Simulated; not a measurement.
# V_La in La2O3 (P-3m1), charge −1

Aim: the structure, spin and electronic states of V_La in La2O3 (P-3m1) with charge −1. The model is a cell of 90 host atoms with 1 La taken out.

Calculated with an electronic-structure code; plane-wave PAW DFT, PBEsol; relaxation and single points of a defect supercell at fixed charge in a uniform background.

### Step 1. Set-up

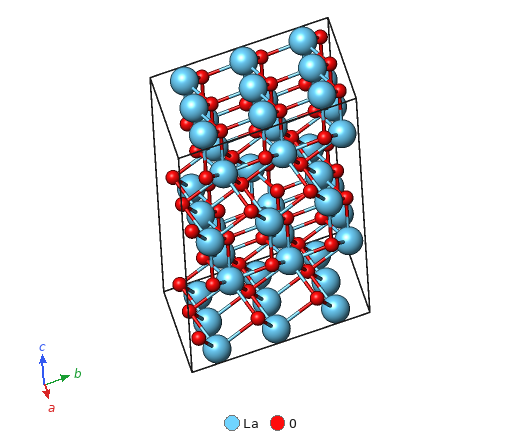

The cell as given, slightly off an axis (lanthanum blue, oxygen red). Some periodic images of atoms are drawn too.

The cell holds 89 atoms: 35 La and 54 O. Its edges and angles: a = 11.719 Å, b = 11.719 Å, c = 12.082 Å, α = 90.0°, β = 90.0°, γ = 120.0°. It derives from La2O3 (space group P-3m1). Nearest the centre at fractional (0.556, 0.444, 0.377): O73 at 2.35 Å, O34 at 2.35 Å, O43 at 2.35 Å, O42 at 2.42 Å, O79 at 2.70 Å, O89 at 2.70 Å, O49 at 2.70 Å, O47 at 3.62 Å. The cell carries charge −1.

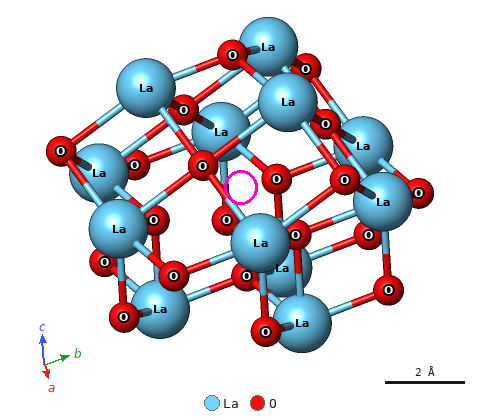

The atoms within 5 Å of the centre. A ring marks the centre wherever it is empty.

Coordinates:

```xyz
89
Lattice="11.7186 0.0000 0.0000 -5.8593 10.1486 0.0000 0.0000 0.0000 12.0821" Properties=species:S:1:pos:R:3 pbc="T T T"
La    1.9531    1.1276    4.5587
La    0.0000    2.2552    1.4823
O     1.9531    1.1276    2.1385
O     0.0000    2.2552    3.9025
O     0.0000    0.0000    0.0000
La    1.9531    1.1276   10.5997
La    0.0000    2.2552    7.5234
O     1.9531    1.1276    8.1795
O     0.0000    2.2552    9.9435
O     0.0000    0.0000    6.0410
La    0.0000    4.5105    4.5587
La   -1.9531    5.6381    1.4823
O     0.0000    4.5105    2.1385
O    -1.9531    5.6381    3.9025
O    -1.9531    3.3829    0.0000
La    0.0000    4.5105   10.5997
La   -1.9531    5.6381    7.5234
O     0.0000    4.5105    8.1795
O    -1.9531    5.6381    9.9435
O    -1.9531    3.3829    6.0410
La   -1.9531    7.8934    4.5587
La   -3.9062    9.0210    1.4823
O    -1.9531    7.8934    2.1385
O    -3.9062    9.0210    3.9025
O    -3.9062    6.7657    0.0000
La   -1.9531    7.8934   10.5997
La   -3.9062    9.0210    7.5234
O    -1.9531    7.8934    8.1795
O    -3.9062    9.0210    9.9435
O    -3.9062    6.7657    6.0410
La    5.8593    1.1276    4.5587
La    3.9062    2.2552    1.4823
O     5.8593    1.1276    2.1385
O     3.9062    2.2552    3.9025
O     3.9062    0.0000    0.0000
La    5.8593    1.1276   10.5997
La    3.9062    2.2552    7.5234
O     5.8593    1.1276    8.1795
O     3.9062    2.2552    9.9435
O     3.9062    0.0000    6.0410
La    1.9531    5.6381    1.4823
O     3.9062    4.5105    2.1385
O     1.9531    5.6381    3.9025
O     1.9531    3.3829    0.0000
La    3.9062    4.5105   10.5997
La    1.9531    5.6381    7.5234
O     3.9062    4.5105    8.1795
O     1.9531    5.6381    9.9435
O     1.9531    3.3829    6.0410
La    1.9531    7.8934    4.5587
La    0.0000    9.0210    1.4823
O     1.9531    7.8934    2.1385
O     0.0000    9.0210    3.9025
O     0.0000    6.7657    0.0000
La    1.9531    7.8934   10.5997
La    0.0000    9.0210    7.5234
O     1.9531    7.8934    8.1795
O     0.0000    9.0210    9.9435
O     0.0000    6.7657    6.0410
La    9.7655    1.1276    4.5587
La    7.8124    2.2552    1.4823
O     9.7655    1.1276    2.1385
O     7.8124    2.2552    3.9025
O     7.8124    0.0000    0.0000
La    9.7655    1.1276   10.5997
La    7.8124    2.2552    7.5234
O     9.7655    1.1276    8.1795
O     7.8124    2.2552    9.9435
O     7.8124    0.0000    6.0410
La    7.8124    4.5105    4.5587
La    5.8593    5.6381    1.4823
O     7.8124    4.5105    2.1385
O     5.8593    5.6381    3.9025
O     5.8593    3.3829    0.0000
La    7.8124    4.5105   10.5997
La    5.8593    5.6381    7.5234
O     7.8124    4.5105    8.1795
O     5.8593    5.6381    9.9435
O     5.8593    3.3829    6.0410
La    5.8593    7.8934    4.5587
La    3.9062    9.0210    1.4823
O     5.8593    7.8934    2.1385
O     3.9062    9.0210    3.9025
O     3.9062    6.7657    0.0000
La    5.8593    7.8934   10.5997
La    3.9062    9.0210    7.5234
O     5.8593    7.8934    8.1795
O     3.9062    9.0210    9.9435
O     3.9062    6.7657    6.0410
```

Screening for the image-charge correction: ε∞ = (4.91, 4.91, 4.84), ε0 = (26.30, 26.30, 27.07), computed on the host (DFPT, PBEsol).

The cell's shortest repeat is 11.7 Å.

The run is spin-polarised, with the moment locked to 2 μB.

### Step 2. Relaxation, PBEsol

Each atom starts 0.05 Å or so off its site in a random direction: a symmetric start keeps its symmetry, and would miss off-centre moves and Jahn–Teller distortions. Forces are taken at one point at (¼, ¼, ¼). The cell holds 1 electron more than the neutral one, with a uniform background that keeps it neutral on the whole. The moment is locked at 2 μB to get this spin state; other moments, where tried, are runs of their own.

The input, qm1_M2.relax/input.yaml:

```yaml
crystal:
  lattice:
    - [3.90620401, -3.0e-08, 0.0]
    - [-1.95310198, 3.38287192, 0.0]
    - [0.0, 0.0, 6.04102513]
  atoms:
    - { symbol: La, position: [0.66666667, 0.33333333, 0.75461999] }
    - { symbol: La, position: [0.33333333, 0.66666667, 0.24538001] }
    - { symbol: O, position: [0.66666667, 0.33333333, 0.35399673] }
    - { symbol: O, position: [0.33333333, 0.66666667, 0.64600327] }
    - { symbol: O, position: [0.0, 0.0, 0.0] }
  supercell: [3, 3, 2]
  defects: [{ vacancy: 40 }]
total_charge: -1
basis:
  ecutwfc: 420
  xc_grid: 2
hamiltonian:
  xc: pbesol
  pseudopotentials: { kind: paw, paw: { folder: soft_1 }, xc_functional: pbe }
kpoints:
  mp_grid: { grid: [1, 1, 1], shift: [0.25, 0.25, 0.25] }
magnetization:
  spin_polarized: true
  initial_magnetization: 2
  spin_locking: { lock_magnetization: hard }
scf:
  occupations: { method: fixed }
  max_iter: 80
output:
  forces: true
  charged_corrections: { epsilon: [4.91, 4.91, 4.84], static_epsilon: [26.3, 26.3, 27.07] }
relax:
  f_tol: 0.02
  max_steps: 80
  random_displacement: { amplitude: 0.05, seed: 3942 }
checkpoint:
  write: "../qm1_M2.relax.run"
  compress: false
  write_wavefunctions: true
  write_every: 100000
```

Command:

```console
> dft run input.yaml --threads 32 --pin off --max-ram 56524MiB --backend cuda --events-out ev --progress --plain --runs-dir out --max-vram 78GiB
```

Numbers of over 12 decimals in the logs are rounded to 6 here.

What it wrote:

```text
Engine: dft, aarch64-unknown-linux-gnu
[...]
Pseudopotential: La, paw, valence charge 11, recommended cutoff 420 eV (normal), soft_1/La.paw
Pseudopotential: O, paw, valence charge 6, recommended cutoff 420 eV (normal), soft_1/O.paw
Functional definition: PBEsol
[...]
Crystal: 89 atoms, lattice volume = 1436.890 Å³
Basis set: ecut = 420 eV, 28079 PW (Γ), exchange–correlation on 160×160×162 points (8 copies of the dense FFT grid, shifted against one another)
Bands: 445, of which v1, the nominal top of the filled ones, is band 355 counted from 1 (354 counted from 0)
[...]
k-points: 1
[...]
Functional: x = pbesol(κ = 0.804, μ = 0.123457), c = pbesol(β = 0.046)
[...]
SCF iter  24: F=-246086.013686 eV  HF=-246086.013686 eV  |F-HF|=3.62e-7  |Δ(HF+E_count)|=   7.54e-7  Δρ=6.63e-6 (↑2.04e-6 ↓6.63e-6)  dr2=1.14e-6  dr2_m=1.24e-7  M=2.000 μB ∫|m|=2.266 μB  ethr=3.14e-10 [...]
SCF 1 converged in 24 iterations: F = -246086.013686 eV  dr2 = 1.14e-6
[...]
relax step   1: F+E_penalty+E_count = -246086.01368591 eV  Δ(F+E_penalty+E_count) = +0.000e0 eV  max|allowed force component| = 1.779e0 eV/Å  Δτ_max = 0.0000 Å  (24 SCF iters, dr2 threshold 1.00e-5 eV [...]
[...]
spin=Collinear: Resta preconditioning applied to the charge; magnetization (m = ρ↑ − ρ↓) channel mixes plain (no charge-response kernel on spin).
[...]
relax step   2: F+E_penalty+E_count = -246087.91358015 eV  Δ(F+E_penalty+E_count) = -1.900e0 eV  max|allowed force component| = 8.319e-1 eV/Å  Δτ_max = 0.1980 Å  (17 SCF iters, dr2 threshold 1.00e-4 e [...]
[...]
SCF 9 converged in 19 iterations: F = -246088.654870 eV  dr2 = 3.34e-9
[...]
SCF 10 converged in 17 iterations: F = -246088.657700 eV  dr2 = 3.03e-9
[...]
SCF converged after 17 iterations
[...]
```

Elapsed: 17 s, on 1 × NVIDIA GB200 with 32 threads of Arm Neoverse V2, shared host; peak memory 2.4 GiB; 60 s of CPU time.

The steps of the relaxation:

```csv
step,energy less that of the first step (eV),largest force component (eV/Å)
1,0.0000,1.7789
2,-1.8999,0.8319
3,-2.4376,0.3269
4,-2.5476,0.1641
5,-2.6038,0.1017
6,-2.6302,0.1502
7,-2.6396,0.0761
8,-2.6430,0.0363
9,-2.6412,0.0495
10,-2.6440,0.0150
```

Relaxation step 9 was tried and not accepted.

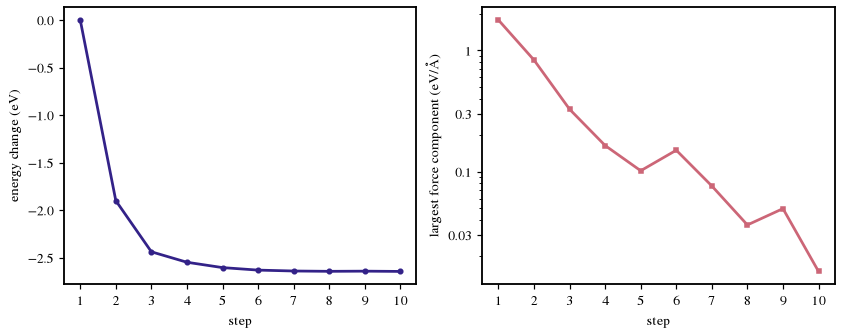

Energy and largest force along the relaxation.

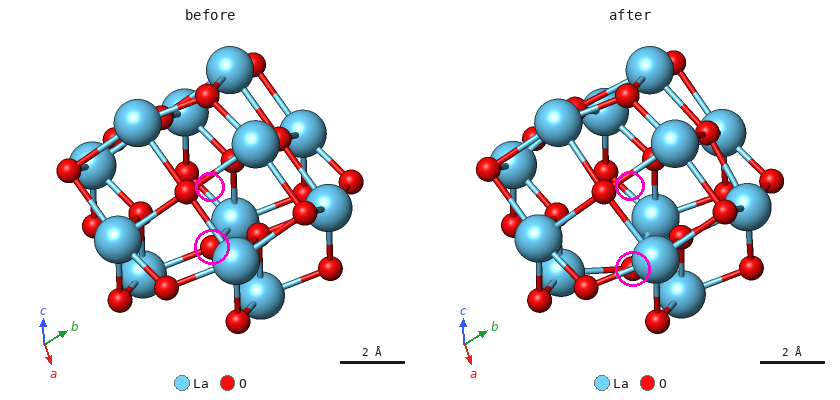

Before and after: the atoms that start within 5 Å of the centre. O42, which moves most, is ringed if it is among them. A ring with no atom in it marks the empty centre.

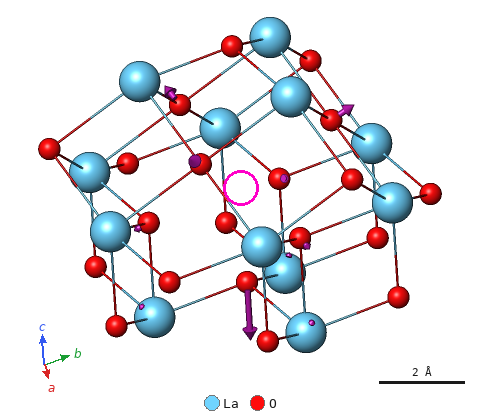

Displacements in the relaxation from the typed sites near the centre, exaggerated, the mean shift taken out; the longest in the cell stands for 0.89 Å. A ring marks the centre wherever it is empty.

The atoms that moved most (Å, from the sites as typed, ahead of the random displacement, the mean shift of all atoms taken out):

| atom | dx | dy | dz | length |
| --- | --- | --- | --- | --- |
| O42 | -0.016 | -0.001 | -0.885 | 0.885 |
| O89 | 0.003 | 0.266 | 0.158 | 0.310 |
| O49 | -0.231 | -0.133 | 0.155 | 0.308 |
| O79 | 0.219 | -0.126 | 0.158 | 0.298 |
| O74 | 0.211 | -0.129 | -0.093 | 0.264 |
| O84 | 0.001 | 0.236 | -0.089 | 0.252 |
| O44 | -0.205 | -0.115 | -0.086 | 0.250 |
| O43 | -0.103 | 0.063 | -0.044 | 0.129 |

The largest force component ends at 0.0150 eV/Å, within the tolerance of 0.02 eV/Å. The energy fell by 2.64 eV, counted from the randomly displaced start.

The atoms nearest to the centre after the run:

```csv
atom,distance (Å)
O34,2.473
O73,2.474
O43,2.475
O79,2.998
O49,3.002
O89,3.009
O42,3.307
O47,3.586
```

### Step 3. Single point on the relaxed structure

The relaxed structure is kept and the sampling changed to a 2×2×2 shifted mesh. This run also reports how far each state near the gap is spread, and the spin density at the nuclei.

The sampling is now a 2×2×2 shifted mesh.

The input, qm1_M2.point/input.yaml:

```yaml
crystal:
  checkpoint: "../qm1_M2.relax.run"
  host: checkpoint
total_charge: -1
basis:
  ecutwfc: 420
  xc_grid: 2
hamiltonian:
  xc: pbesol
  pseudopotentials: { kind: paw, paw: { folder: soft_1 }, xc_functional: pbe }
kpoints:
  mp_grid: { grid: [2, 2, 2], shift: [0.5, 0.5, 0.5] }
magnetization:
  spin_polarized: true
  initial_magnetization: 2
  spin_locking: { lock_magnetization: hard }
scf:
  occupations: { method: fermi_dirac, width: 0.01 }
  max_iter: 80
output:
  forces: true
  eigenvalues: true
  charged_corrections:
    epsilon: [4.91, 4.91, 4.84]
    static_epsilon: [26.3, 26.3, 27.07]
    defect_position: [0.555556, 0.444444, 0.37731]
  eigenstates: { localisation: true }
  populations: true
  efg: {}
  band_densities: [{ bands: [v1, v1] }, { bands: [c1, c1] }]
  write_density: true
  write_potential: true
  volumetric_format: npy
  elf: true
checkpoint:
  read: "../qm1_M2.relax.run"
  write: "../qm1_M2.point.run"
  compress: false
  write_wavefunctions: false
  write_every: 100000
```

What it wrote:

```text
crystal.checkpoint: the structure is that of <dir>, a `relax` run, at its step 10: its result, under pbesol at a charge of -1 e; 89 atoms read, 0 with a starting moment; crystal.structure_sha256 for t [...]
[...]
La: output.efg is read without spin–orbit coupling, which moves field gradients at and beside such atoms by some per cent and up to a factor of two; PAW files take it under magnetization.noncollinear  [...]
[...]
Crystal: 89 atoms, lattice volume = 1436.890 Å³
Basis set: ecut = 420 eV, 28079 PW (Γ), exchange–correlation on 160×160×162 points (8 copies of the dense FFT grid, shifted against one another)
Bands: 445, of which v1, the nominal top of the filled ones, is band 355 counted from 1 (354 counted from 0)
[...]
spin=Collinear: Kerker preconditioning applied to the charge; magnetization (m = ρ↑ − ρ↓) channel mixes plain (no charge-response kernel on spin).
SCF iter   2: F=—  HF=-246088.688157 eV  |F-HF|=—  |Δ(HF+E_count)|=   6.08e-4  Δρ=1.66e-3 (↑3.82e-4 ↓1.66e-3)  dr2=6.43e-2  dr2_m=7.28e-3  M=2.000 μB ∫|m|=2.243 μB  β_m=0.25  ethr=1.18e-5  ⟨swp⟩=4.0   [...]
[...]
SCF 1 converged in 23 iterations: F = -246088.686821 eV  dr2 = 3.11e-9
[...]
SCF converged after 23 iterations
[...]
--- Löwdin populations: 89 sites ---
[...]
spilling = 0.002155 (of n_electrons = 710.000000)
--- Band densities, each state counted as filled ---
[...]
```

The job ended after 15 s (1 × NVIDIA GB200 with 32 threads; peak memory 4.2 GiB; 3 min of CPU time).

Under PBEsol at a 2×2×2 shifted mesh the largest force component on this structure is 0.08 eV/Å.

States next to the filling edge at the first k-point, on the run's own zero (eigenstates.tsv). The participation number counts the atoms that a state is spread over, of 89; bands count from 0.

```
spin  band  energy (eV)  occupation  participation  largest share on  share
down   348        9.325        1.00           39.7               O69   0.07
down   349        9.342        1.00           46.8               O40   0.04
down   350        9.350        1.00           42.1               O10   0.06
down   351        9.372        1.00           42.7               O54   0.05
down   352        9.390        1.00           45.6               O79   0.06
down   353        9.463        0.55           16.5               O79   0.19
down   354        9.482        0.15           25.4               O89   0.12
down   355        9.501        0.03           18.3               O49   0.16
down   356       13.353        0.00           73.2               La2   0.03
down   357       13.396        0.00           64.9              La71   0.04
down   358       13.428        0.00           70.3              La12   0.03
  up   350        9.286        1.00           46.4               O40   0.05
  up   351        9.303        1.00           41.0               O69   0.07
  up   352        9.317        1.00           39.2               O10   0.06
  up   353        9.333        1.00           42.6               O59   0.06
  up   354        9.361        1.00           39.6               O74   0.08
  up   355        9.391        1.00           49.9               O73   0.04
  up   356       13.350        0.00           73.4               La2   0.02
  up   357       13.394        0.00           65.6              La71   0.04
  up   358       13.425        0.00           70.6              La12   0.03
  up   359       13.489        0.00           57.4              La26   0.04
  up   360       13.511        0.00           67.3              La22   0.03
```

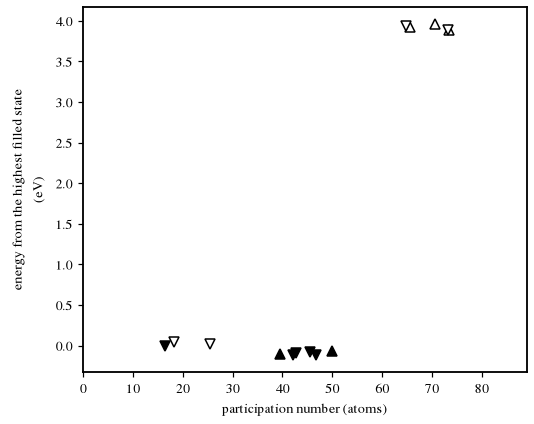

States next to the filling edge at the first k-point: energy against spread. Filled marks are occupied, open marks empty; triangles up and down are the spins.

The largest moments in the atoms' spheres: O89 0.19, O49 0.18, O79 0.16, O67 0.12, O44 0.11, O42 0.09 μB.

Contact couplings A = (2/3) μ0 ge μB gN μN ρs / (2S h), for each element's most abundant magnetic isotope:

```csv
atom,isotope,distance from the centre (Å),contact spin density (e/Å³),A (MHz)
La65,139La,9.07,-0.113,-5.3
La7,139La,5.38,-0.0947,-4.5
La46,139La,3.68,-0.0923,-4.4
La37,139La,3.68,-0.0900,-4.2
La76,139La,3.69,-0.0888,-4.2
La45,139La,5.93,-0.0883,-4.2
La86,139La,5.39,-0.0773,-3.6
La80,139La,3.88,-0.0736,-3.5
La1,139La,3.87,-0.0683,-3.2
La6,139La,7.18,-0.0683,-3.2
```

From the caveats of place-levels on the PBEsol run of this state at a 2×2×2 shifted mesh, each cut to its opening words:

- charge −1 (2 μB): it parts from the run at its places by a charge that spreads by about 5.4 Å along one vector (2.1 Å or more is wide), by its potential at epsilon [4.91, 4.91, [...]
- charge −1 (2 μB): its displacements don't fall off away from the defect: farther atoms stand 0.027 Å off the host's places

### Step 4. Summary of results

| Quantity | Value |
| --- | --- |
| charge | −1 |
| total moment | 2.00 μB, locked in the input |
| energy gained in the first finished relaxation of this state as set up | 2.64 eV, from the randomly displaced start |
| largest displacement from the ideal sites | 0.89 Å |
| atoms nearest to the centre | O 2.47, O 2.47, O 2.48, O 3.00, O 3.00, O 3.01 Å |
| correction by place-levels, image charge and alignment (PBEsol) | 0.47 eV |
| states at the filling edge | filled in part |
| largest moment in an atom's sphere | 0.19 μB on O89; 1 other comes within a tenth of that |

In words: At charge −1 the cell relaxes by 2.64 eV from its start (a figure that depends in part on that start) in its first finished relaxation; after the last one (PBEsol) atoms stand up to 0.89 Å from the ideal sites. place-levels (PBEsol) holds charge −1 at 2 μB (lowest) and 0 μB (0.06 eV over the lowest), and puts (0/−1) at 0.09 eV and (−1/−2) at 0.18 eV above the valence top, with a gap of 3.77 eV. The energy fell by 2.644 eV from the randomly displaced start; against the sites as typed, O42 ends farthest off, by 0.89 Å, once the mean shift is taken out. Against a neutral run at the same places, place-levels reads the difference in charge as wide (5.40 Å where it is widest against the cell, wide from 2.09 Å); the carrier so read can be that of either run. Under PBEsol at a 2×2×2 shifted mesh, some levels at the filling edge are filled in part, under a smearing of 0.01 eV. Limits: PBEsol makes the gap too small and tends to spread out bound carriers; spin–orbit coupling, which can matter with heavy atoms, is left out.

[Logs are printed without paths, hosts, clocks, repeated set-up lines and the standing remarks that a program may print on its own settings, such as how far it seeks lower states.]

[Hosts, paths, dates, database ids (printed as entryN), source tags and the programs' standing remarks are cut or masked in the printed files.]

[A defect's name tells the site on which it was built; relaxed atoms can leave that site.]

[For some hosts the program warned that the k-mesh of the response run may be too coarse for force constants and the static dielectric constant; such warnings are not shown here.]
